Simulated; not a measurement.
**The vacancy V_O in ThSiO4 (I4_1/amd) at charge 0**

Aim: the structure, spin and electronic states of V_O in ThSiO4 (I4_1/amd) with charge 0. The model is a cell of 48 host atoms with 1 O taken out.

Program: an electronic-structure code. Level of theory: plane-wave PAW DFT, r2SCAN; relaxation and single points of a defect supercell. Results are calculated unless marked as measured.

### 1. Set-up

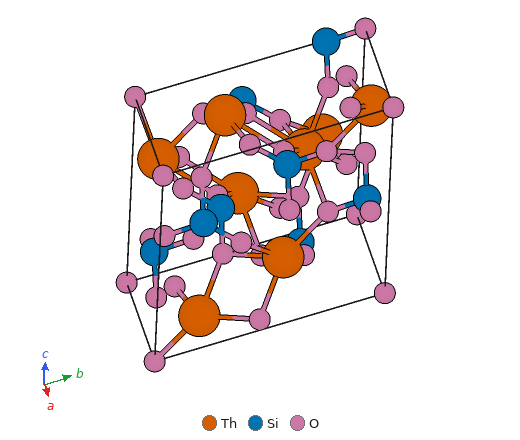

The starting structure, seen slightly off an axis (thorium orange, silicon blue, oxygen pink). Bonds to atoms that aren't drawn are left out. Some periodic images of atoms are drawn too.

The cell holds 47 atoms: 8 Th, 8 Si and 31 O. Cell: a = 9.549 Å, b = 9.549 Å, c = 10.113 Å, α = 58.0°, β = 58.0°, γ = 64.0°. It derives from ThSiO4 (space group I4_1/amd). Nearest the centre at fractional (0.494, 0.671, 0.506): Si11 at 1.64 Å, Th6 at 2.38 Å, Th4 at 2.47 Å, O30 at 2.52 Å, O33 at 2.75 Å, O46 at 2.75 Å, O42 at 2.86 Å, O20 at 3.07 Å.

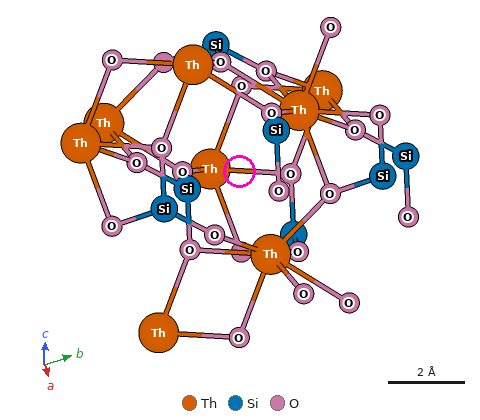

The atoms within 5 Å of the centre. A ring marks the centre wherever it is empty.

The host's dielectric constants go in as inputs: (3.70, 3.70, 3.93) for the electrons alone, (14.53, 14.53, 12.47) with the ions, computed on the host (DFPT, PBEsol, on the r2SCAN cell), and a cell off the functional's own equilibrium shifts the ionic part.

The cell's shortest repeat is 9.5 Å.

### 2. Relaxation, r2SCAN

Each atom starts 0.08 Å or so off its site in a random direction: a symmetric start keeps its symmetry, and would miss off-centre moves and Jahn–Teller distortions. Forces are taken at the zone centre alone.

q0.relax/input.yaml reads:

```yaml
crystal:
  lattice:
    - [0.0, 7.1510808, 6.32788524]
    - [7.1510808, 0.0, 6.32788524]
    - [7.1510808, 7.1510808, 0.0]
  atoms:
    - { symbol: Th, position: [0.0, 0.0, 0.5] }
    - { symbol: Th, position: [0.25, 0.25, 0.75] }
    - { symbol: Th, position: [0.5, 0.5, 0.0] }
    - { symbol: Th, position: [0.75, 0.75, 0.25] }
    - { symbol: Th, position: [0.125, 0.625, 0.375] }
    - { symbol: Th, position: [0.375, 0.875, 0.625] }
    - { symbol: Th, position: [0.625, 0.125, 0.875] }
    - { symbol: Th, position: [0.875, 0.375, 0.125] }
    - { symbol: Si, position: [0.0, 0.0, 0.0] }
    - { symbol: Si, position: [0.25, 0.25, 0.25] }
    - { symbol: Si, position: [0.5, 0.5, 0.5] }
    - { symbol: Si, position: [0.75, 0.75, 0.75] }
    - { symbol: Si, position: [0.125, 0.625, 0.875] }
    - { symbol: Si, position: [0.375, 0.875, 0.125] }
    - { symbol: Si, position: [0.625, 0.125, 0.375] }
    - { symbol: Si, position: [0.875, 0.375, 0.625] }
    - { symbol: O, position: [0.24447616, 0.42069318, 0.25552384] }
    - { symbol: O, position: [0.49447616, 0.67069318, 0.50552384] }
    - { symbol: O, position: [0.74447616, 0.92069318, 0.75552384] }
    - { symbol: O, position: [0.99447616, 0.17069318, 0.00552384] }
    - { symbol: O, position: [0.11947616, 0.79569318, 0.70430682] }
    - { symbol: O, position: [0.36947616, 0.04569318, 0.95430682] }
    - { symbol: O, position: [0.61947616, 0.29569318, 0.20430682] }
    - { symbol: O, position: [0.86947616, 0.54569318, 0.45430682] }
    - { symbol: O, position: [0.04569318, 0.36947616, 0.63052384] }
    - { symbol: O, position: [0.29569318, 0.61947616, 0.88052384] }
    - { symbol: O, position: [0.54569318, 0.86947616, 0.13052384] }
    - { symbol: O, position: [0.79569318, 0.11947616, 0.38052384] }
    - { symbol: O, position: [0.17069318, 0.99447616, 0.82930682] }
    - { symbol: O, position: [0.42069318, 0.24447616, 0.07930682] }
    - { symbol: O, position: [0.67069318, 0.49447616, 0.32930682] }
    - { symbol: O, position: [0.92069318, 0.74447616, 0.57930682] }
    - { symbol: O, position: [0.07930682, 0.25552384, 0.24447616] }
    - { symbol: O, position: [0.32930682, 0.50552384, 0.49447616] }
    - { symbol: O, position: [0.57930682, 0.75552384, 0.74447616] }
    - { symbol: O, position: [0.82930682, 0.00552384, 0.99447616] }
    - { symbol: O, position: [0.20430682, 0.88052384, 0.29569318] }
    - { symbol: O, position: [0.45430682, 0.13052384, 0.54569318] }
    - { symbol: O, position: [0.70430682, 0.38052384, 0.79569318] }
    - { symbol: O, position: [0.95430682, 0.63052384, 0.04569318] }
    - { symbol: O, position: [0.13052384, 0.45430682, 0.86947616] }
    - { symbol: O, position: [0.38052384, 0.70430682, 0.11947616] }
    - { symbol: O, position: [0.63052384, 0.95430682, 0.36947616] }
    - { symbol: O, position: [0.88052384, 0.20430682, 0.61947616] }
    - { symbol: O, position: [0.00552384, 0.82930682, 0.17069318] }
    - { symbol: O, position: [0.25552384, 0.07930682, 0.42069318] }
    - { symbol: O, position: [0.50552384, 0.32930682, 0.67069318] }
    - { symbol: O, position: [0.75552384, 0.57930682, 0.92069318] }
  supercell: [1, 1, 1]
  defects: [{ vacancy: 17 }]
basis:
  ecutwfc: 500
  xc_grid: 2
hamiltonian:
  xc: r2scan
kpoints:
  mp_grid: { grid: [1, 1, 1] }
scf:
  occupations: { method: fixed }
  max_iter: 60
output:
  forces: true
  charged_corrections: { epsilon: [3.7, 3.7, 3.93], static_epsilon: [14.53, 14.53, 12.47] }
relax:
  f_tol: 0.03
  max_steps: 80
  random_displacement: { amplitude: 0.08, seed: 8125 }
checkpoint:
  write: "../q0.relax.run"
  compress: false
  write_wavefunctions: true
  write_every: 100000
```

Started as:

```console
$ dft run input.yaml --threads 4 --pin off --max-ram 7536MiB --backend cpu --events-out ev --progress --plain --runs-dir out
```

Numbers of over 12 decimals in the logs are rounded to 6 here.

The log of the run:

```text
[... repeated set-up lines and file paths are left out, and long positions are rounded to six places ...]
Engine: dft, aarch64-unknown-linux-gnu
Pseudopotentials: kind: paw
Pseudopotential: Th, paw, valence charge 12, recommended cutoff 500 eV (meta_gga), Th.paw
Pseudopotential: Si, paw, valence charge 4, recommended cutoff 500 eV (meta_gga), Si.paw
Pseudopotential: O, paw, valence charge 6, recommended cutoff 500 eV (meta_gga), O.paw
Functional definition: r2SCAN
  parameter k0 = 0.174
  parameter k1 = 0.065
  parameter a1 = 4.9479
  exchange = r2scan_x(k0 = k0, k1 = k1, a1 = a1)
  correlation = r2scan_c
Crystal: 47 atoms, lattice volume = 647.190 Å³
Basis set: ecut = 500 eV, 16423 PW (Γ), exchange–correlation on 144×144×150 points (8 copies of the dense FFT grid, shifted against one another)
Bands: 204, of which v1, the nominal top of the filled ones, is band 157 counted from 1 (156 counted from 0)
Symmetry: 1 space group operations
k-points: 1
Non-local potential: Th, projectors of the file, l = 0: 3, l = 1: 2, l = 2: 2, l = 3: 3
Non-local potential: Si, projectors of the file, l = 0: 2, l = 1: 2, l = 2: 2
Non-local potential: O, projectors of the file, l = 0: 2, l = 1: 2, l = 2: 1
PAW form: soft (Blöchl's): semilocal exchange-correlation on the pseudo side does not see the compensation charge
PAW frozen core: Th, regenerated for the run's functional (the file was generated under x = pbe(κ = 0.804, μ = 0.219515), c = pbe(β = 0.066725))
PAW frozen core: Si, regenerated for the run's functional (the file was generated under x = pbe(κ = 0.804, μ = 0.219515), c = pbe(β = 0.066725))
PAW frozen core: O, regenerated for the run's functional (the file was generated under x = pbe(κ = 0.804, μ = 0.219515), c = pbe(β = 0.066725))
PAW one-centre angular grid: Th, 974 points (default); XC on 160 Gauss nodes
PAW one-centre angular grid: Si, 302 points (default); XC on 160 Gauss nodes
PAW one-centre angular grid: O, 302 points (default); XC on 160 Gauss nodes
Initial density: superposition of atomic densities (neutral atoms: chi_scale 0, normalization atom), corrected by the library's trained network
Initial wavefunctions: pseudopotential atomic-orbital guess
Functional: x = r2scan, c = r2scan; τ floored in thin density (d = 2e-4 eV/Å³)
SCF iter   1: F=—  HF=-128777.761254 eV  |F-HF|=—  |Δ(HF+E_count)|=         —  Δρ=1.10e-2  dr2=1.09e0  dr2_τ=3.30e0  ethr=1.77e-3  ⟨swp⟩=5.0  Hψ=672  notcnv=0  defer=45
preconditioner: auto → Resta (q_TF=auto, 2.418 Å⁻¹)  ε∞=4.1  [insulator: Δε(μ)=3.085 eV  Ē_g=14.275 eV  n_scr=160 (ndim 8)  ℏωp=25.2 eV  f_vac=0.032  ε∞_Penn≈4.1]
SCF iter   2: F=—  HF=-128779.026849 eV  |F-HF|=—  |Δ(HF+E_count)|=    1.27e0  Δρ=5.72e-3  dr2=1.54e-1  dr2_τ=2.75e-2  ethr=3.46e-4  ⟨swp⟩=4.0  Hψ=363  notcnv=0  defer=45
SCF iter   3: F=—  HF=-128779.016853 eV  |F-HF|=—  |Δ(HF+E_count)|=   1.00e-2  Δρ=2.13e-3  dr2=2.74e-2  dr2_τ=2.03e-3  ethr=4.89e-5  ⟨swp⟩=4.0  Hψ=289  notcnv=0  defer=45
SCF iter   4: F=—  HF=-128779.016066 eV  |F-HF|=—  |Δ(HF+E_count)|=   7.87e-4  Δρ=5.01e-4  dr2=1.66e-3  dr2_τ=1.75e-4  ethr=8.73e-6  ⟨swp⟩=4.0  Hψ=289  notcnv=0  defer=45
SCF iter   5: F=—  HF=-128779.015929 eV  |F-HF|=—  |Δ(HF+E_count)|=   1.37e-4  Δρ=2.38e-4  dr2=3.46e-4  dr2_τ=4.62e-5  ethr=5.29e-7  ⟨swp⟩=2.0  Hψ=355  notcnv=0  defer=45
SCF iter   6: F=—  HF=-128779.015908 eV  |F-HF|=—  |Δ(HF+E_count)|=   2.07e-5  Δρ=7.33e-5  dr2=3.53e-5  dr2_τ=3.41e-6  ethr=1.10e-7  ⟨swp⟩=2.0  Hψ=314  notcnv=0  defer=45
SCF iter   7: F=-128779.015913 eV  HF=-128779.015914 eV  |F-HF|=6.80e-7  |Δ(HF+E_count)|=   5.58e-6  Δρ=2.26e-5  dr2=3.46e-6  dr2_τ=2.16e-7  ethr=7.17e-9  ⟨swp⟩=5.0  Hψ=680  notcnv=0
SCF 1 converged in 7 iterations: F = -128779.015913 eV  dr2 = 3.46e-6
  greatest PAW one-centre occupation: 0.974 electrons in one spin orbital (limit 2), on the Th atom at site 0 (counted from 0), in its partial waves of l = 0
relax step   1: F+E_penalty+E_count = -128779.01591338 eV  Δ(F+E_penalty+E_count) = +0.000e0 eV  max|allowed force component| = 5.881e0 eV/Å  Δτ_max = 0.0000 Å  (7 SCF iters, dr2 threshold 2.25e-5 eV, accepted)
[... the SCF cycles and remarks between the steps are left out from here to the last step ...]
relax step   2: F+E_penalty+E_count = -128780.77907973 eV  Δ(F+E_penalty+E_count) = -1.763e0 eV  max|allowed force component| = 3.515e0 eV/Å  Δτ_max = 0.1949 Å  (6 SCF iters, dr2 threshold 1.00e-4 eV, accepted)
relax step   3: F+E_penalty+E_count = -128782.15293131 eV  Δ(F+E_penalty+E_count) = -1.374e0 eV  max|allowed force component| = 1.921e0 eV/Å  Δτ_max = 0.2000 Å  (6 SCF iters, dr2 threshold 1.00e-4 eV, accepted)
relax step   4: F+E_penalty+E_count = -128782.28013640 eV  Δ(F+E_penalty+E_count) = -1.272e-1 eV  max|allowed force component| = 8.459e-1 eV/Å  Δτ_max = 0.1251 Å  (6 SCF iters, dr2 threshold 1.00e-4 eV, accepted)
relax step   5: F+E_penalty+E_count = -128782.31816485 eV  Δ(F+E_penalty+E_count) = -3.803e-2 eV  max|allowed force component| = 1.413e-1 eV/Å  Δτ_max = 0.0426 Å  (5 SCF iters, dr2 threshold 1.00e-4 eV, accepted)
relax step   6: F+E_penalty+E_count = -128782.31981009 eV  Δ(F+E_penalty+E_count) = -1.645e-3 eV  max|allowed force component| = 1.776e-2 eV/Å  Δτ_max = 0.0078 Å  (5 SCF iters, dr2 threshold 1.25e-6 eV, accepted)
iter 1 solved again at ethr=3.42e-10 eV; its pass at ethr=3.10e-3 eV (dr2=1.07e-6 eV) is discarded
SCF iter   1: F=—  HF=-128782.319810 eV  |F-HF|=—  |Δ(HF+E_count)|=         —  Δρ=1.69e-5  dr2=1.07e-6  dr2_τ=1.10e-7  ethr=3.42e-10  ⟨swp⟩=1.0  Hψ=472  notcnv=0  defer=40
SCF iter   2: F=—  HF=-128782.319810 eV  |F-HF|=—  |Δ(HF+E_count)|=   4.80e-7  Δρ=9.33e-6  dr2=3.47e-7  dr2_τ=3.18e-8  ethr=3.41e-10  ⟨swp⟩=2.0  Hψ=296  notcnv=0  defer=40
SCF iter   3: F=-128782.319810 eV  HF=-128782.319810 eV  |F-HF|=2.07e-8  |Δ(HF+E_count)|=   3.15e-7  Δρ=4.01e-6  dr2=8.73e-8  dr2_τ=1.40e-8  ethr=3.18e-11  ⟨swp⟩=3.0  Hψ=662  notcnv=0
SCF 7 converged in 3 iterations: F = -128782.319810 eV  dr2 = 8.73e-8
relax step   7: F+E_penalty+E_count = -128782.31981034 eV  Δ(F+E_penalty+E_count) = -2.529e-7 eV  max|allowed force component| = 1.771e-2 eV/Å  Δτ_max = 0.0000 Å  (3 SCF iters, accepted)
NSCF: frozen V_eff on 1 k-points
the band table was solved once a step of the walk had ended and its energy, with any forces and stress, was formed, with the checks that follow a solve (1015 applications of the Hamiltonian). They found nothing against the state; [...]
iter 1 solved again at ethr=2.79e-11 eV; its pass at ethr=3.10e-3 eV (dr2=8.75e-8 eV) is discarded
SCF iter   1: F=—  HF=-128782.319810 eV  |F-HF|=—  |Δ(HF+E_count)|=         —  Δρ=4.01e-6  dr2=8.74e-8  dr2_τ=1.40e-8  ethr=2.79e-11  ⟨swp⟩=1.0  Hψ=568  notcnv=0
SCF iter   2: F=-128782.319810 eV  HF=-128782.319810 eV  |F-HF|=1.15e-8  |Δ(HF+E_count)|=   4.45e-9  Δρ=1.60e-6  dr2=1.73e-8  dr2_τ=2.60e-9  ethr=2.78e-11  ⟨swp⟩=4.0  Hψ=644  notcnv=0
SCF 8 converged in 2 iterations: F = -128782.319810 eV  dr2 = 1.73e-8
NSCF: frozen V_eff on 1 k-points
the band table was solved once a step of the walk had ended and its energy, with any forces and stress, was formed, with the checks that follow a solve (681 applications of the Hamiltonian). They found nothing against the state; [...]
SCF converged after 2 iterations
Free energy (F): -128782.319810 eV
Harris-Foulkes:  -128782.319810 eV  (|F-HF|=1.15e-8)
Internal energy: -128782.319810 eV  (E = F + TS)
E sigma→0 (E₀):  -128782.319810 eV
Fermi energy:    9.135455 eV
--- Per-component energies (eV) ---
  E_band       = -642.456751
  E_kinetic    = 7705.457512
  E_local      = -15562.572858  (includes V_loc(G=0)·N_el)
  E_nonlocal   = 2891.314155
  E_hartree    = 5411.441414
  E_xc         = -5710.967343
  E_vxc        = -5299.350317  (∫ρ·V_xc dr)
  E_paw        = -105720.094742  (= ΣΔE_a)
  E_vpaw       = -1514.023379  (= ΣTr[D̂ρ^β])
  E_aug_tail   = 0.034116  (compensation charges beyond the density's cutoff)
  E_vtau       = 313.800810  (kinetic-family band-sum trace: ∫τ·v_τ [+ j·A + Jᵃ·Aᵃ] dr)
  E_ewald      = -17796.512826
  E_core_change = -0.419238  (= ΣΔE_core)
  E_smearing   = -0.000000  (= −TS)
  E_closure    = 0.000000  (closes the sum)
  Σ components = -128782.319810   (vs F -128782.319810, Δ=0.00e0)
--- Forces (eV/Å), atoms counted from 1 ---
  atom   1  Th     0.00586919     0.01085191    -0.00126060
  atom   2  Th     0.00940778     0.00140322     0.01243131
  [... 1 atom left out ...]
  atom   4  Th    -0.00304283     0.00174269     0.00839658
  [... 1 atom left out ...]
  atom   6  Th    -0.01500988     0.00208572     0.00654420
  [... 4 atoms left out ...]
  atom  11  Si    -0.00908077    -0.00061149    -0.00198199
  [... 8 atoms left out ...]
  atom  20  O      0.00677769    -0.00047497     0.00131127
  [... 4 atoms left out ...]
  atom  25  O      0.00554412     0.00027881     0.00074516
  atom  26  O     -0.00234763     0.00144898     0.00206214
  [... 3 atoms left out ...]
  atom  30  O     -0.01321922    -0.00066531    -0.01409407
  [... 2 atoms left out ...]
  atom  33  O     -0.00277099     0.00202366    -0.01025920
  [... 8 atoms left out ...]
  atom  42  O     -0.00541097     0.00006868     0.00166556
  [... 3 atoms left out ...]
  atom  46  O     -0.00132694    -0.00179250    -0.00812994
  [... 1 atom left out ...]
  max |Σ_I F_I| component: 5.69e-4 eV/Å
--- Band table (eV) ---
  k-point 0: bands = ["-30.4281", "-30.3087", "-30.2668", "-30.2645", [... 196 left out ...] "13.7530", "13.7685", "13.7786", "13.7991"]
--- Relaxed structure (7 steps of the walk, 7 accepted, 0 SCFs on fresh bases) ---
  F+E_penalty+E_count = -128782.31981034 eV   max|allowed force component| = 1.771e-2 eV/Å
  atoms:
    - { symbol: Th, position: [0.000625, -0.001008, 0.499297] }
    - { symbol: Th, position: [0.255557, 0.252468, 0.745278] }
    [... 1 atom left out ...]
    - { symbol: Th, position: [0.756005, 0.747029, 0.244836] }
    [... 1 atom left out ...]
    - { symbol: Th, position: [0.374505, 0.874911, 0.626349] }
    [... 4 atoms left out ...]
    - { symbol: Si, position: [0.496751, 0.517560, 0.504123] }
    [... 8 atoms left out ...]
    - { symbol: O, position: [0.124241, 0.793439, 0.701189] }
    [... 4 atoms left out ...]
    - { symbol: O, position: [0.299662, 0.618016, 0.876634] }
    - { symbol: O, position: [0.546327, 0.869368, 0.132265] }
    [... 3 atoms left out ...]
    - { symbol: O, position: [0.670771, 0.498102, 0.330112] }
    [... 2 atoms left out ...]
    - { symbol: O, position: [0.330271, 0.506440, 0.494475] }
    [... 8 atoms left out ...]
    - { symbol: O, position: [0.629539, 0.948143, 0.371310] }
    [... 3 atoms left out ...]
    - { symbol: O, position: [0.506371, 0.330287, 0.670589] }
    [... 1 atom left out ...]
```

Run time: 47 s. Hardware: 4 threads of Arm Neoverse V1, shared host; peak memory 1 GiB.

Step by step:

```
step  energy less that of the first step (eV)  largest force component (eV/Å)
   1                                   0.0000                          5.8812
   2                                  -1.7632                          3.5155
   3                                  -3.1370                          1.9213
   4                                  -3.2642                          0.8459
   5                                  -3.3023                          0.1413
   6                                  -3.3039                          0.0178
   7                                  -3.3039                          0.0177
```

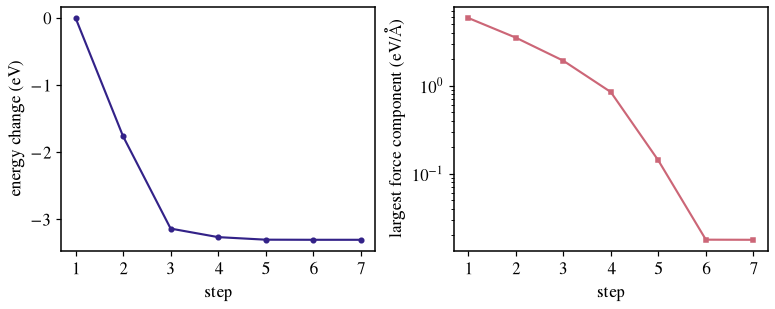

Energy and largest force along the relaxation.

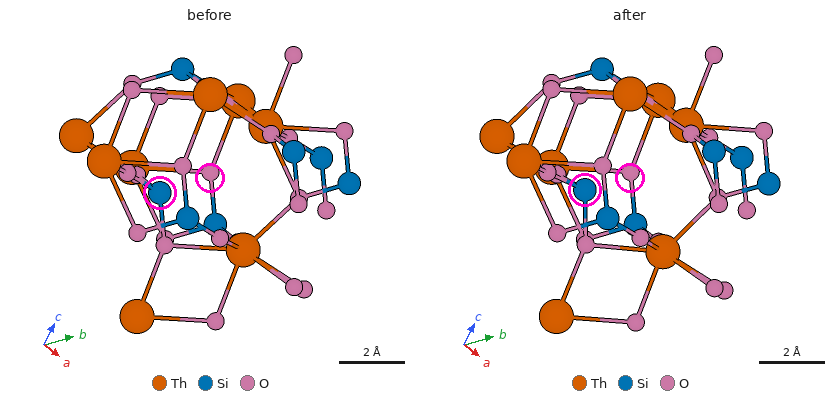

Before and after: the atoms that start within 5 Å of the centre. Si11, which moves most, is ringed if it is among them. A ring with no atom in it marks the empty centre.

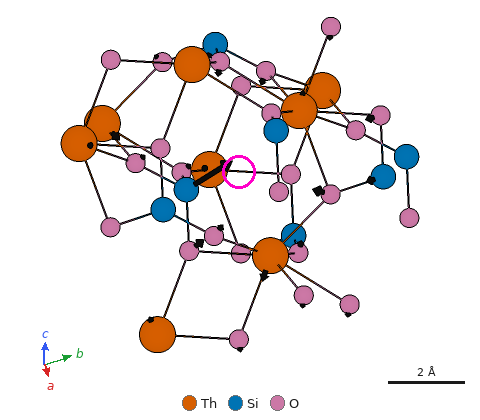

Displacements in the relaxation from the typed sites near the centre, exaggerated, the mean shift taken out; the longest in the cell stands for 0.19 Å. A ring marks the centre wherever it is empty.

The atoms that moved most (Å, from the sites as typed, ahead of the random displacement, the mean shift of all atoms taken out):

```
atom      dx     dy      dz  length
Si11   0.167  0.000   0.085   0.188
 O42  -0.019  0.000  -0.051   0.054
 Th4  -0.046  0.000   0.014   0.048
 O30   0.044  0.000   0.018   0.047
 Th2  -0.004  0.000   0.045   0.045
Si15  -0.029  0.000  -0.026   0.039
 O37  -0.028  0.000  -0.025   0.038
 O22  -0.030  0.003  -0.023   0.038
```

The largest force component ends at 0.0177 eV/Å, within the tolerance of 0.03 eV/Å. The energy fell by 3.30 eV, counted from the randomly displaced start.

The atoms nearest to the centre after the run:

```
atom  distance (Å)
Si11         1.460
 Th6         2.385
 O30         2.489
 Th4         2.512
 O33         2.732
 O46         2.738
 O42         2.804
 O20         3.032
 O25         3.038
 O26         3.059
 O23         3.068
```

(Continued in part 2 of 2.)

[Logs are printed without paths, hosts, clocks, repeated set-up lines and the standing remarks that a program may print on its own settings, such as how far it seeks lower states.]

[Hosts, paths, dates, database ids (printed as entryN), source tags and the programs' standing remarks are cut or masked in the printed files.]

[A defect's name tells the site on which it was built; relaxed atoms can leave that site.]

[For some hosts the program warned that the k-mesh of the response run may be too coarse for force constants and the static dielectric constant; such warnings are not shown here.]
